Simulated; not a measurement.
# AsH2 (doublet): B3LYP, CAM-B3LYP over a scan of the distance As1–H3, cc-pVDZ

Aim: run AsH2 (doublet) with these functionals over a scan of the distance As1–H3, and hold them against the top wave-function level at the same points.

Computed with an electronic-structure code, Gaussian basis. Level: cc-pVDZ, all electrons in the functionals.

The runs, in order: B3LYP, CAM-B3LYP, at 1.233 Å; 1.394 Å; 1.526 Å; 1.713 Å; 1.818 Å; 2.079 Å; 2.431 Å; 2.836 Å; 3.427 Å; 4.183 Å; 5.152 Å.

17 further runs of the same task are left out: 13 that didn't finish, 4 set aside as unsound or not needed. Runs told in other sessions of the task aren't counted.

### 1 What is computed

The geometry derives from a PBE0/def2-TZVP stationary point (not a proven minimum). One bond is set to the value named and the two fragments are kept rigid. No spin-orbit coupling is included. The filled d shell of As may be among the frozen orbitals whatever the setting's name suggests.

3 atoms, charge 0, spin multiplicity 2.

Atoms are counted from 1 here; the program's logs count them from 0.

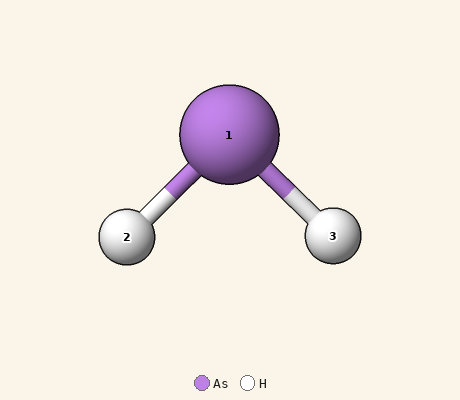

The structure; arsenic purple, hydrogen white; atoms are numbered from 1 in the order of the file.

No dispersion term is added. B3LYP takes the VWN-RPA correlation.

The geometry shown and the zero of energy belong to the point 1.526 Å. The yardstick, FCI, and other wave-function levels (R restricted, U unrestricted, valence and pair active spaces) come from earlier runs.

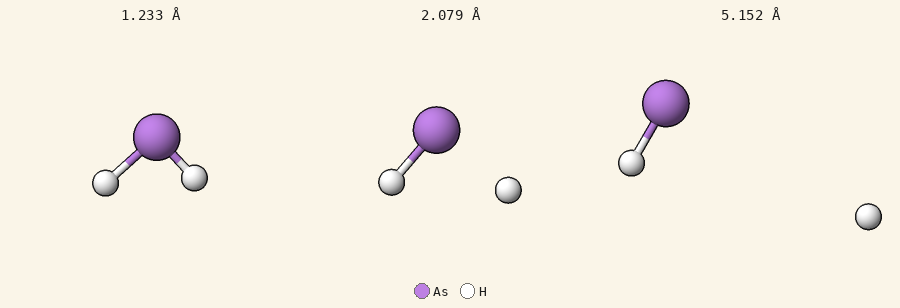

Three points of the scan; sticks are drawn by distance.

### 2 B3LYP, 1.233 Å

in.yaml

```yaml
crystal:
  periodic: [false, false, false]
  atoms:
    - {symbol: As, position_ang: [0.000000, -0.025403, 0.002734]}
    - {symbol: H, position_ang: [0.000000, 1.047202, -1.083161]}
    - {symbol: H, position_ang: [0.000000, 0.841067, 0.879956]}
basis:
  gaussian: {orbitals: cc-pVDZ}
magnetization: {spin_polarized: true, initial_magnetization: 1}
hamiltonian: {xc: {name: B3LYP}}
```

The run is started by

```console
$ dft run in.yaml --threads 1 --pin off --events-out ev --progress --plain --max-ram 2393MiB
```

The log of the run:

```text
Functional definition: B3LYP
  name "B3LYP"
  cite "Stephens, Devlin, Chabalowski & Frisch, J. Phys. Chem. 98, 11623 (1994) doi:10.1021/j100096a001"
  cite "Becke, Phys. Rev. A 38, 3098 (1988) doi:10.1103/PhysRevA.38.3098"
  cite "Lee, Yang & Parr, Phys. Rev. B 37, 785 (1988) doi:10.1103/PhysRevB.37.785"
  cite "Vosko, Wilk & Nusair, Can. J. Phys. 58, 1200 (1980) doi:10.1139/p80-159"
  parameter a0 = 0.2
  parameter ax = 0.72
  parameter ac = 0.81
  exchange = (1 - a0 - ax)*slater_x + ax*b88_x + a0*exact_x
  correlation = (1 - ac)*vwn_rpa_c + ac*lyp_c
415 factors; integrals over basis functions are off by at most 1.1e-3 eV
mean field evaluation 1: about -60871.7206 eV, gradient 5.5e0 eV
mean field evaluation 2: about -60871.9129 eV, gradient 2.4e0 eV
mean field evaluation 4: about -60871.9526 eV, gradient 4.6e-1 eV
mean field evaluation 8: about -60871.9682 eV, gradient 8.9e-3 eV
mean field evaluation 16: about -60871.9682 eV, gradient 2.9e-5 eV
mean field -60871.96818572 eV, -2237.0035703231 hartree, gradient 2.9e-5 eV, S^2 0.752556; 0 other end points of the search recorded, 0 dependent functions left out
reference -60871.96834195 eV, -2237.0035760647 hartree; 18, 17 occupied and 19, 20 virtual orbitals, 415 factors
Total energy: -60871.96834195 eV, -2237.0035760647 hartree
```

Run time: 0.96 s. Hardware: 1 thread of Arm Neoverse V2, shared host.

From the report: ⟨S²⟩ of the determinant 0.753 (pure doublet: 0.75).

### 3 B3LYP, 1.394 Å

in.yaml

```yaml
crystal:
  periodic: [false, false, false]
  atoms:
    - {symbol: As, position_ang: [0.000000, -0.026886, 0.001233]}
    - {symbol: H, position_ang: [0.000000, 1.045719, -1.084662]}
    - {symbol: H, position_ang: [0.000000, 0.952724, 0.992999]}
basis:
  gaussian: {orbitals: cc-pVDZ}
magnetization: {spin_polarized: true, initial_magnetization: 1}
hamiltonian: {xc: {name: B3LYP}}
```

Same command.

The log of the run, shortened:

```text
Functional definition: B3LYP
  name "B3LYP"
  cite "Stephens, Devlin, Chabalowski & Frisch, J. Phys. Chem. 98, 11623 (1994) doi:10.1021/j100096a001"
  cite "Becke, Phys. Rev. A 38, 3098 (1988) doi:10.1103/PhysRevA.38.3098"
  cite "Lee, Yang & Parr, Phys. Rev. B 37, 785 (1988) doi:10.1103/PhysRevB.37.785"
  cite "Vosko, Wilk & Nusair, Can. J. Phys. 58, 1200 (1980) doi:10.1139/p80-159"
[...]
415 factors; integrals over basis functions are off by at most 1.1e-3 eV
[...]
mean field -60873.05618542 eV, -2237.0435535746 hartree, gradient 3.4e-5 eV, S^2 0.752620; 0 other end points of the search recorded, 0 dependent functions left out
reference -60873.05634238 eV, -2237.0435593428 hartree; 18, 17 occupied and 19, 20 virtual orbitals, 415 factors
Total energy: -60873.05634238 eV, -2237.0435593428 hartree
```

Wall time 0.96 s (1 thread of Arm Neoverse V2, shared host).

From the report: ⟨S²⟩ of the determinant 0.753 (pure doublet: 0.75).

### 4 B3LYP, 1.526 Å

in.yaml

```yaml
crystal:
  periodic: [false, false, false]
  atoms:
    - {symbol: As, position_ang: [0.000000, -0.028104, 0.000000]}
    - {symbol: H, position_ang: [0.000000, 1.044500, -1.085896]}
    - {symbol: H, position_ang: [0.000000, 1.044492, 1.085904]}
basis:
  gaussian: {orbitals: cc-pVDZ}
magnetization: {spin_polarized: true, initial_magnetization: 1}
hamiltonian: {xc: {name: B3LYP}}
```

Same command.

The log of the run, shortened:

```text
Functional definition: B3LYP
  name "B3LYP"
  cite "Stephens, Devlin, Chabalowski & Frisch, J. Phys. Chem. 98, 11623 (1994) doi:10.1021/j100096a001"
  cite "Becke, Phys. Rev. A 38, 3098 (1988) doi:10.1103/PhysRevA.38.3098"
  cite "Lee, Yang & Parr, Phys. Rev. B 37, 785 (1988) doi:10.1103/PhysRevB.37.785"
  cite "Vosko, Wilk & Nusair, Can. J. Phys. 58, 1200 (1980) doi:10.1139/p80-159"
[...]
417 factors; integrals over basis functions are off by at most 7.0e-4 eV
[...]
mean field -60873.27943575 eV, -2237.0517578729 hartree, gradient 3.0e-5 eV, S^2 0.752738; 0 other end points of the search recorded, 0 dependent functions left out
reference -60873.27959189 eV, -2237.0517636110 hartree; 18, 17 occupied and 19, 20 virtual orbitals, 417 factors
Total energy: -60873.27959189 eV, -2237.0517636110 hartree
```

Wall time 0.93 s (1 thread of Arm Neoverse V2, shared host).

From the report: ⟨S²⟩ of the determinant 0.753 (pure doublet: 0.75).

### 5 B3LYP, 1.713 Å

in.yaml

```yaml
crystal:
  periodic: [false, false, false]
  atoms:
    - {symbol: As, position_ang: [0.000000, -0.029822, -0.001740]}
    - {symbol: H, position_ang: [0.000000, 1.042783, -1.087635]}
    - {symbol: H, position_ang: [0.000000, 1.173960, 1.216980]}
basis:
  gaussian: {orbitals: cc-pVDZ}
magnetization: {spin_polarized: true, initial_magnetization: 1}
hamiltonian: {xc: {name: B3LYP}}
```

Launched as before.

The log of the run, shortened:

```text
Functional definition: B3LYP
  name "B3LYP"
  cite "Stephens, Devlin, Chabalowski & Frisch, J. Phys. Chem. 98, 11623 (1994) doi:10.1021/j100096a001"
  cite "Becke, Phys. Rev. A 38, 3098 (1988) doi:10.1103/PhysRevA.38.3098"
  cite "Lee, Yang & Parr, Phys. Rev. B 37, 785 (1988) doi:10.1103/PhysRevB.37.785"
  cite "Vosko, Wilk & Nusair, Can. J. Phys. 58, 1200 (1980) doi:10.1139/p80-159"
[...]
416 factors; integrals over basis functions are off by at most 1.2e-3 eV
[...]
mean field -60873.08096666 eV, -2237.0444642686 hartree, gradient 1.8e-5 eV, S^2 0.753167; 0 other end points of the search recorded, 0 dependent functions left out
reference -60873.08112915 eV, -2237.0444702401 hartree; 18, 17 occupied and 19, 20 virtual orbitals, 416 factors
Total energy: -60873.08112915 eV, -2237.0444702401 hartree
```

It took 0.99 s on 1 thread of Arm Neoverse V2, shared host.

From the report: ⟨S²⟩ of the determinant 0.753 (pure doublet: 0.75).

From 1.526 Å: +4.6 kcal/mol.

### 6 B3LYP, 1.818 Å

in.yaml

```yaml
crystal:
  periodic: [false, false, false]
  atoms:
    - {symbol: As, position_ang: [0.000000, -0.030789, -0.002719]}
    - {symbol: H, position_ang: [0.000000, 1.041816, -1.088614]}
    - {symbol: H, position_ang: [0.000000, 1.246780, 1.290704]}
basis:
  gaussian: {orbitals: cc-pVDZ}
magnetization: {spin_polarized: true, initial_magnetization: 1}
hamiltonian: {xc: {name: B3LYP}}
```

Same command.

The log of the run, shortened:

```text
Functional definition: B3LYP
  name "B3LYP"
  cite "Stephens, Devlin, Chabalowski & Frisch, J. Phys. Chem. 98, 11623 (1994) doi:10.1021/j100096a001"
  cite "Becke, Phys. Rev. A 38, 3098 (1988) doi:10.1103/PhysRevA.38.3098"
  cite "Lee, Yang & Parr, Phys. Rev. B 37, 785 (1988) doi:10.1103/PhysRevB.37.785"
  cite "Vosko, Wilk & Nusair, Can. J. Phys. 58, 1200 (1980) doi:10.1139/p80-159"
[...]
417 factors; integrals over basis functions are off by at most 1.1e-3 eV
[...]
mean field -60872.83566384 eV, -2237.0354495563 hartree, gradient 3.3e-5 eV, S^2 0.753725; 0 other end points of the search recorded, 0 dependent functions left out
reference -60872.83582896 eV, -2237.0354556240 hartree; 18, 17 occupied and 19, 20 virtual orbitals, 417 factors
Total energy: -60872.83582896 eV, -2237.0354556240 hartree
```

It took 1 s on 1 thread of Arm Neoverse V2, shared host.

From the report: ⟨S²⟩ of the determinant 0.754 (pure doublet: 0.75).

From 1.526 Å: +10.2 kcal/mol.

### 7 B3LYP, 2.079 Å

in.yaml

```yaml
crystal:
  periodic: [false, false, false]
  atoms:
    - {symbol: As, position_ang: [0.000000, -0.033192, -0.005151]}
    - {symbol: H, position_ang: [0.000000, 1.039413, -1.091046]}
    - {symbol: H, position_ang: [0.000000, 1.427790, 1.473960]}
basis:
  gaussian: {orbitals: cc-pVDZ}
magnetization: {spin_polarized: true, initial_magnetization: 1}
hamiltonian: {xc: {name: B3LYP}}
```

The command is unchanged.

The log of the run, shortened:

```text
Functional definition: B3LYP
  name "B3LYP"
  cite "Stephens, Devlin, Chabalowski & Frisch, J. Phys. Chem. 98, 11623 (1994) doi:10.1021/j100096a001"
  cite "Becke, Phys. Rev. A 38, 3098 (1988) doi:10.1103/PhysRevA.38.3098"
  cite "Lee, Yang & Parr, Phys. Rev. B 37, 785 (1988) doi:10.1103/PhysRevB.37.785"
  cite "Vosko, Wilk & Nusair, Can. J. Phys. 58, 1200 (1980) doi:10.1139/p80-159"
[...]
416 factors; integrals over basis functions are off by at most 1.4e-3 eV
[...]
mean field -60872.08081517 eV, -2237.0077093793 hartree, gradient 8.5e-5 eV, S^2 0.759418; 0 other end points of the search recorded, 0 dependent functions left out
reference -60872.08098646 eV, -2237.0077156740 hartree; 18, 17 occupied and 19, 20 virtual orbitals, 416 factors
Total energy: -60872.08098646 eV, -2237.0077156740 hartree
```

Wall time 1 s (1 thread of Arm Neoverse V2, shared host).

From the report: ⟨S²⟩ of the determinant 0.759 (pure doublet: 0.75).

From 1.526 Å: +27.6 kcal/mol.

### 8 B3LYP, 2.431 Å

in.yaml

```yaml
crystal:
  periodic: [false, false, false]
  atoms:
    - {symbol: As, position_ang: [0.000000, -0.036433, -0.008432]}
    - {symbol: H, position_ang: [0.000000, 1.036172, -1.094327]}
    - {symbol: H, position_ang: [0.000000, 1.671912, 1.721111]}
basis:
  gaussian: {orbitals: cc-pVDZ}
magnetization: {spin_polarized: true, initial_magnetization: 1}
hamiltonian: {xc: {name: B3LYP}}
```

Launched as before.

The log of the run, shortened:

```text
Functional definition: B3LYP
  name "B3LYP"
  cite "Stephens, Devlin, Chabalowski & Frisch, J. Phys. Chem. 98, 11623 (1994) doi:10.1021/j100096a001"
  cite "Becke, Phys. Rev. A 38, 3098 (1988) doi:10.1103/PhysRevA.38.3098"
  cite "Lee, Yang & Parr, Phys. Rev. B 37, 785 (1988) doi:10.1103/PhysRevB.37.785"
  cite "Vosko, Wilk & Nusair, Can. J. Phys. 58, 1200 (1980) doi:10.1139/p80-159"
[...]
417 factors; integrals over basis functions are off by at most 1.0e-3 eV
[...]
mean field -60871.10755747 eV, -2236.9719428185 hartree, gradient 8.0e-6 eV, S^2 0.945878; 2 other end points of the search recorded, 0 dependent functions left out
reference -60871.10773730 eV, -2236.9719494271 hartree; 18, 17 occupied and 19, 20 virtual orbitals, 417 factors
Total energy: -60871.10773730 eV, -2236.9719494271 hartree
```

Run time: 1.6 s. Hardware: 1 thread of Arm Neoverse V2, shared host.

From the report: ⟨S²⟩ of the determinant 0.946 (pure doublet: 0.75).

From 1.526 Å: +50.1 kcal/mol.

### 9 B3LYP, 2.836 Å

in.yaml

```yaml
crystal:
  periodic: [false, false, false]
  atoms:
    - {symbol: As, position_ang: [0.000000, -0.040161, -0.012207]}
    - {symbol: H, position_ang: [0.000000, 1.032444, -1.098102]}
    - {symbol: H, position_ang: [0.000000, 1.952790, 2.005475]}
basis:
  gaussian: {orbitals: cc-pVDZ}
magnetization: {spin_polarized: true, initial_magnetization: 1}
hamiltonian: {xc: {name: B3LYP}}
```

Same command.

The log of the run, shortened:

```text
Functional definition: B3LYP
  name "B3LYP"
  cite "Stephens, Devlin, Chabalowski & Frisch, J. Phys. Chem. 98, 11623 (1994) doi:10.1021/j100096a001"
  cite "Becke, Phys. Rev. A 38, 3098 (1988) doi:10.1103/PhysRevA.38.3098"
  cite "Lee, Yang & Parr, Phys. Rev. B 37, 785 (1988) doi:10.1103/PhysRevB.37.785"
  cite "Vosko, Wilk & Nusair, Can. J. Phys. 58, 1200 (1980) doi:10.1139/p80-159"
[...]
417 factors; integrals over basis functions are off by at most 1.0e-3 eV
[...]
mean field -60870.48841578 eV, -2236.9491897810 hartree, gradient 1.6e-5 eV, S^2 1.414507; 6 other end points of the search recorded, 0 dependent functions left out
reference -60870.48860582 eV, -2236.9491967648 hartree; 18, 17 occupied and 19, 20 virtual orbitals, 417 factors
Total energy: -60870.48860582 eV, -2236.9491967648 hartree
```

Wall time 3.2 s (1 thread of Arm Neoverse V2, shared host).

From the report: ⟨S²⟩ of the determinant 1.415 (pure doublet: 0.75). The determinant of B3LYP (⟨S²⟩ 1.41) is far from a pure spin state, so its energy mixes those of several spin states; that is harmless only where they are near-degenerate.

From 1.526 Å: +64.4 kcal/mol.

### 10 B3LYP, 3.427 Å

in.yaml

```yaml
crystal:
  periodic: [false, false, false]
  atoms:
    - {symbol: As, position_ang: [0.000000, -0.045602, -0.017716]}
    - {symbol: H, position_ang: [0.000000, 1.027003, -1.103611]}
    - {symbol: H, position_ang: [0.000000, 2.362665, 2.420436]}
basis:
  gaussian: {orbitals: cc-pVDZ}
magnetization: {spin_polarized: true, initial_magnetization: 1}
hamiltonian: {xc: {name: B3LYP}}
```

Launched as before.

The log of the run, shortened:

```text
Functional definition: B3LYP
  name "B3LYP"
  cite "Stephens, Devlin, Chabalowski & Frisch, J. Phys. Chem. 98, 11623 (1994) doi:10.1021/j100096a001"
  cite "Becke, Phys. Rev. A 38, 3098 (1988) doi:10.1103/PhysRevA.38.3098"
  cite "Lee, Yang & Parr, Phys. Rev. B 37, 785 (1988) doi:10.1103/PhysRevB.37.785"
  cite "Vosko, Wilk & Nusair, Can. J. Phys. 58, 1200 (1980) doi:10.1139/p80-159"
[...]
418 factors; integrals over basis functions are off by at most 1.0e-3 eV
[...]
mean field -60870.19450300 eV, -2236.9383886855 hartree, gradient 6.7e-5 eV, S^2 1.682448; 6 other end points of the search recorded, 0 dependent functions left out
reference -60870.19470660 eV, -2236.9383961678 hartree; 18, 17 occupied and 19, 20 virtual orbitals, 418 factors
Total energy: -60870.19470660 eV, -2236.9383961678 hartree
```

It took 3.5 s on 1 thread of Arm Neoverse V2, shared host.

From the report: ⟨S²⟩ of the determinant 1.682 (pure doublet: 0.75). The determinant of B3LYP (⟨S²⟩ 1.68) is far from a pure spin state, so its energy mixes those of several spin states; that is harmless only where they are near-degenerate.

From 1.526 Å: +71.1 kcal/mol.

### 11 B3LYP, 4.183 Å

in.yaml

```yaml
crystal:
  periodic: [false, false, false]
  atoms:
    - {symbol: As, position_ang: [0.000000, -0.052562, -0.024762]}
    - {symbol: H, position_ang: [0.000000, 1.020043, -1.110657]}
    - {symbol: H, position_ang: [0.000000, 2.886971, 2.951248]}
basis:
  gaussian: {orbitals: cc-pVDZ}
magnetization: {spin_polarized: true, initial_magnetization: 1}
hamiltonian: {xc: {name: B3LYP}}
```

The command is unchanged.

The log of the run, shortened:

```text
Functional definition: B3LYP
  name "B3LYP"
  cite "Stephens, Devlin, Chabalowski & Frisch, J. Phys. Chem. 98, 11623 (1994) doi:10.1021/j100096a001"
  cite "Becke, Phys. Rev. A 38, 3098 (1988) doi:10.1103/PhysRevA.38.3098"
  cite "Lee, Yang & Parr, Phys. Rev. B 37, 785 (1988) doi:10.1103/PhysRevB.37.785"
  cite "Vosko, Wilk & Nusair, Can. J. Phys. 58, 1200 (1980) doi:10.1139/p80-159"
[...]
416 factors; integrals over basis functions are off by at most 1.0e-3 eV
[...]
mean field -60870.11608915 eV, -2236.9355070296 hartree, gradient 3.6e-5 eV, S^2 1.745129; 6 other end points of the search recorded, 0 dependent functions left out
reference -60870.11630915 eV, -2236.9355151146 hartree; 18, 17 occupied and 19, 20 virtual orbitals, 416 factors
Total energy: -60870.11630915 eV, -2236.9355151146 hartree
```

Wall time 3.9 s (1 thread of Arm Neoverse V2, shared host).

From the report: ⟨S²⟩ of the determinant 1.745 (pure doublet: 0.75). The determinant of B3LYP (⟨S²⟩ 1.75) is far from a pure spin state, so its energy mixes those of several spin states; that is harmless only where they are near-degenerate.

From 1.526 Å: +72.9 kcal/mol.

### 12 B3LYP, 5.152 Å

in.yaml

```yaml
crystal:
  periodic: [false, false, false]
  atoms:
    - {symbol: As, position_ang: [0.000000, -0.061483, -0.033794]}
    - {symbol: H, position_ang: [0.000000, 1.011122, -1.119689]}
    - {symbol: H, position_ang: [0.000000, 3.558998, 3.631615]}
basis:
  gaussian: {orbitals: cc-pVDZ}
magnetization: {spin_polarized: true, initial_magnetization: 1}
hamiltonian: {xc: {name: B3LYP}}
```

The command is unchanged.

The log of the run, shortened:

```text
Functional definition: B3LYP
  name "B3LYP"
  cite "Stephens, Devlin, Chabalowski & Frisch, J. Phys. Chem. 98, 11623 (1994) doi:10.1021/j100096a001"
  cite "Becke, Phys. Rev. A 38, 3098 (1988) doi:10.1103/PhysRevA.38.3098"
  cite "Lee, Yang & Parr, Phys. Rev. B 37, 785 (1988) doi:10.1103/PhysRevB.37.785"
  cite "Vosko, Wilk & Nusair, Can. J. Phys. 58, 1200 (1980) doi:10.1139/p80-159"
[...]
415 factors; integrals over basis functions are off by at most 1.0e-3 eV
[...]
mean field -60870.10134479 eV, -2236.9349651843 hartree, gradient 1.2e-5 eV, S^2 1.753067; 5 other end points of the search recorded, 0 dependent functions left out
reference -60870.10158675 eV, -2236.9349740763 hartree; 18, 17 occupied and 19, 20 virtual orbitals, 415 factors
Total energy: -60870.10158675 eV, -2236.9349740763 hartree
```

Run time: 3.2 s. Hardware: 1 thread of Arm Neoverse V2, shared host.

From the report: ⟨S²⟩ of the determinant 1.753 (pure doublet: 0.75). The determinant of B3LYP (⟨S²⟩ 1.75) is far from a pure spin state, so its energy mixes those of several spin states; that is harmless only where they are near-degenerate.

From 1.526 Å: +73.3 kcal/mol.

### 13 CAM-B3LYP, 1.233 Å

in.yaml

```yaml
crystal:
  periodic: [false, false, false]
  atoms:
    - {symbol: As, position_ang: [0.000000, -0.025403, 0.002734]}
    - {symbol: H, position_ang: [0.000000, 1.047202, -1.083161]}
    - {symbol: H, position_ang: [0.000000, 0.841067, 0.879956]}
basis:
  gaussian: {orbitals: cc-pVDZ}
magnetization: {spin_polarized: true, initial_magnetization: 1}
hamiltonian: {xc: {name: CAM-B3LYP}}
```

The command is unchanged.

The log of the run, shortened:

```text
Functional definition: CAM-B3LYP
  name "CAM-B3LYP"
  cite "Yanai, Tew & Handy, Chem. Phys. Lett. 393, 51 (2004) doi:10.1016/j.cplett.2004.06.011"
  cite "Iikura, Tsuneda, Yanai & Hirao, J. Chem. Phys. 115, 3540 (2001) doi:10.1063/1.1383587"
  cite "Becke, Phys. Rev. A 38, 3098 (1988) doi:10.1103/PhysRevA.38.3098"
  cite "Lee, Yang & Parr, Phys. Rev. B 37, 785 (1988) doi:10.1103/PhysRevB.37.785"
  cite "Vosko, Wilk & Nusair, Can. J. Phys. 58, 1200 (1980) doi:10.1139/p80-159"
[...]
  # Exact exchange under (alpha + beta erf(omega r))/r, Becke's under what is left of 1/r.
[...]
415 factors; integrals over basis functions are off by at most 1.1e-3 eV
124 factors; integrals over basis functions are off by at most 5.7e-6 eV
[...]
mean field -60874.03065818 eV, -2237.0793647881 hartree, gradient 6.5e-5 eV, S^2 0.753000; 0 other end points of the search recorded, 0 dependent functions left out
reference -60874.03073412 eV, -2237.0793675790 hartree; 18, 17 occupied and 19, 20 virtual orbitals, 415 factors
Total energy: -60874.03073412 eV, -2237.0793675790 hartree
```

Run time: 1.1 s. Hardware: 1 thread of Arm Neoverse V2, shared host.

From the report: ⟨S²⟩ of the determinant 0.753 (pure doublet: 0.75).

### 14 CAM-B3LYP, 1.394 Å

in.yaml

```yaml
crystal:
  periodic: [false, false, false]
  atoms:
    - {symbol: As, position_ang: [0.000000, -0.026886, 0.001233]}
    - {symbol: H, position_ang: [0.000000, 1.045719, -1.084662]}
    - {symbol: H, position_ang: [0.000000, 0.952724, 0.992999]}
basis:
  gaussian: {orbitals: cc-pVDZ}
magnetization: {spin_polarized: true, initial_magnetization: 1}
hamiltonian: {xc: {name: CAM-B3LYP}}
```

The command is unchanged.

The log of the run, shortened:

```text
Functional definition: CAM-B3LYP
  name "CAM-B3LYP"
  cite "Yanai, Tew & Handy, Chem. Phys. Lett. 393, 51 (2004) doi:10.1016/j.cplett.2004.06.011"
  cite "Iikura, Tsuneda, Yanai & Hirao, J. Chem. Phys. 115, 3540 (2001) doi:10.1063/1.1383587"
  cite "Becke, Phys. Rev. A 38, 3098 (1988) doi:10.1103/PhysRevA.38.3098"
  cite "Lee, Yang & Parr, Phys. Rev. B 37, 785 (1988) doi:10.1103/PhysRevB.37.785"
  cite "Vosko, Wilk & Nusair, Can. J. Phys. 58, 1200 (1980) doi:10.1139/p80-159"
[...]
  # Exact exchange under (alpha + beta erf(omega r))/r, Becke's under what is left of 1/r.
[...]
415 factors; integrals over basis functions are off by at most 1.1e-3 eV
124 factors; integrals over basis functions are off by at most 7.2e-6 eV
[...]
mean field -60875.09988477 eV, -2237.1186581406 hartree, gradient 6.6e-5 eV, S^2 0.753044; 0 other end points of the search recorded, 0 dependent functions left out
reference -60875.09996108 eV, -2237.1186609448 hartree; 18, 17 occupied and 19, 20 virtual orbitals, 415 factors
Total energy: -60875.09996108 eV, -2237.1186609448 hartree
```

Wall time 1.1 s (1 thread of Arm Neoverse V2, shared host).

From the report: ⟨S²⟩ of the determinant 0.753 (pure doublet: 0.75).

(Continued in part 2 of 2.)
